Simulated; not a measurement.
# The crystal structure of BaSnF₆

BaSnF₆, trigonal, space group R3̄ (No. 148), a = 7.217 Å and c = 7.210 Å. The picture shows the structure after relaxing cell and atoms with LDA.

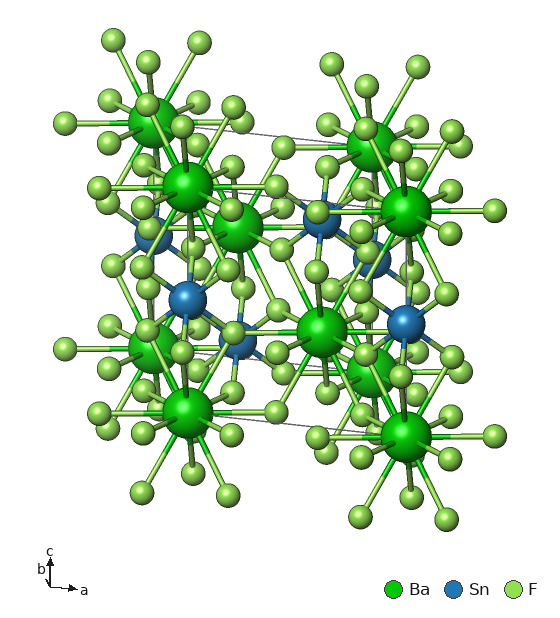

Atoms beyond the cell are drawn where they complete the neighbours of those inside.

**By how many F atoms is Ba surrounded, and in which shape?** Twelve F, at the corners of a cuboctahedron, 2.72–2.83 Å away.

**How many F atoms surround each Sn, and how are they arranged?** Six F, at the corners of an octahedron, 1.97 Å away.

**And seen from F: to which atoms is it bound?** To two Ba and one Sn.

Whether BaSnF₆ takes this structure at room conditions isn't tested here.

The run (cell relaxation, LDA, BaSnF6, 8 atoms, k-mesh 6×6×6, cutoff 420 eV) took 27 s on 4 threads of Arm Neoverse V1, shared host.
